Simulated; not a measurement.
# N2+ (doublet): inputs that go wrong

2 inputs are run for N2+ (doublet) as typed; the log has to tell whether the result can be used and what must change.

Method: the settings change from run to run; program: unnamed code, Gaussian basis.

## 1. The system

The geometry is a PBE0/def2-TZVP stationary point (not a proven minimum) of the parent state, kept for this charge and spin.

2 atoms, charge 1, spin multiplicity 2.

Atoms are counted from 1 here; the program's logs count them from 0.

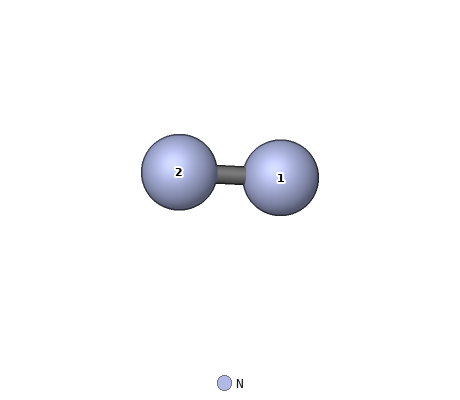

The structure; nitrogen light blue; atoms are numbered from 1 in the order of the file.

Geometry (Å):

```xyz
2

N     0.00000    0.00000    0.00000
N     0.00000    0.00000    1.08949
```

## 2. Attempt 1

in.yaml

```yaml
crystal:
  periodic: [false, false, false]
  atoms:
    - {symbol: N, position_ang: [0.000000, 0.000000, 0.000000]}
    - {symbol: N, position_ang: [0.000000, 0.000000, 1.089486]}
basis:
  gaussian: {orbitals: 6-31G}
total_charge: 1
magnetization: {spin_polarized: false, initial_magnetization: 1}
correlation: {method: fic_nevpt4_sd, electrons: valence, active_space: {window: {electrons: 1, orbitals: 2}, states: [{multiplicity: 2, weights: [1, 1, 0.5]}]}}
```

Run with:

```bash
> dft run in.yaml --threads 1 --pin off --events-out ev --progress --plain --max-ram 2176MiB
```

What it wrote:

```text
Functional definition: HF
  name "HF"
  cite "Fock, Z. Phys. 61, 126 (1930) doi:10.1007/BF01340294"
  parent pbe
  exchange = exact_x
  correlation = 0
406 factors; integrals over basis functions are off by at most 2.0e-8 eV
mean field evaluation 1: about -2946.3593 eV, gradient 5.3e0 eV
mean field evaluation 2: about -2946.3776 eV, gradient 5.4e0 eV
mean field evaluation 4: about -2946.4556 eV, gradient 1.3e-1 eV
mean field evaluation 8: about -2946.4556 eV, gradient 2.7e-2 eV
mean field evaluation 16: about -2946.4556 eV, gradient 1.4e-5 eV
mean field evaluation 32: about -2946.6744 eV, gradient 1.8e-6 eV
mean field evaluation 64: about -2946.3022 eV, gradient 5.3e0 eV
mean field -2946.67435980 eV, -108.2882853951 hartree, gradient 1.3e-6 eV, S^2 0.750000; 9 other end points of the search recorded, 0 dependent functions left out
reference -2946.50345352 eV, -108.2820047052 hartree; 7, 6 occupied and 11, 12 virtual orbitals, 406 factors
Error: 3 states are sought, and the space of determinants holds 2 states of this symmetry and spin
```

Wall time 0.18 s (1 thread of Intel Xeon 6975P-C, shared host).

Diagnosis: The run stopped with an error. It says: «3 states are sought, and the space of determinants holds 2 states of this symmetry and spin». Cure: ask for fewer states or enlarge the space.

## 3. Attempt 2

in.yaml

```yaml
crystal:
  periodic: [false, false, false]
  atoms:
    - {symbol: N, position_ang: [0.000000, 0.000000, 0.000000]}
    - {symbol: N, position_ang: [0.000000, 0.000000, 1.089486]}
basis:
  gaussian: {orbitals: def2-SVPD}
total_charge: 1
magnetization: {spin_polarized: false, initial_magnetization: 5}
correlation: {method: ccsdt, electrons: outside_noble_gas}
scf: {lower_state_search: off}
output: {forces: true}
```

Same command.

What it wrote (excerpt; [...] marks lines left out):

```text
Functional definition: HF
  name "HF"
  cite "Fock, Z. Phys. 61, 126 (1930) doi:10.1007/BF01340294"
  parent pbe
[...]
681 factors; integrals over basis functions are off by at most 1.6e-7 eV
[...]
mean field -2936.02352748 eV, -107.8968745266 hartree, gradient 3.4e-6 eV, S^2 8.750000; 3 other end points of the search recorded, 0 dependent functions left out
2 core orbitals not correlated: weight in the atoms' cores, before any rotation towards them, 1.000 or more for the frozen orbitals, at most 0.000 for the correlated occupied ones
reference -2936.02352748 eV, -107.8968745266 hartree; 7, 2 occupied and 31, 36 virtual orbitals, 681 factors
second order -3.97447571 eV of doubles, -0.26930993 eV of singles
cycle   1  -4.65910106 eV  change   -4.1e-1 eV  update   3.6e-2
[...]
cycle  15  -4.86593242 eV  change   -4.4e-8 eV  update   4.0e-8
[...]
Total energy: -2940.88945990 eV, -108.0756942449 hartree
Atom 0 at     0.000000     0.000000     0.000000 Å, force    -0.000000    -0.000000   -33.190540 eV/Å
Atom 1 at     0.000000     0.000000     1.089486 Å, force     0.000000     0.000000    33.190540 eV/Å
Dipole moment:    -0.000000     0.000000     0.000000 e Å
Checks for a lower state left out: starts, cluster_reference, orbital_swaps, neighbouring_geometries, increment
```

Run time: 47 s. Hardware: 1 thread of Intel Xeon 6975P-C, shared host; peak memory 0.67 GiB.

**Diagnosis.** The run converged, which proves nothing about the input. Far too many unpaired electrons are asked for. Its energy belongs to the state of multiplicity 6, not to the doublet that was meant. Fix: set initial_magnetization to that of the wanted state.

## 4. How the runs ended

```csv
attempt,level,ended,cause,time
1,"NEVPT4(SD)(1,2)/6-31G",stopped by an error,"3 states are sought, and the space of determinants holds 2 states of this symmetry and spin",0.18 s
2,CCSDT on ROHF/def2-SVPD,converged,far too many unpaired electrons are asked for,47 s
```

1 stopped by an error, 1 converged. The input that converges on a wrong geometry or spin is the dangerous one: no error points at it, so geometry and ⟨S²⟩ have to be checked.
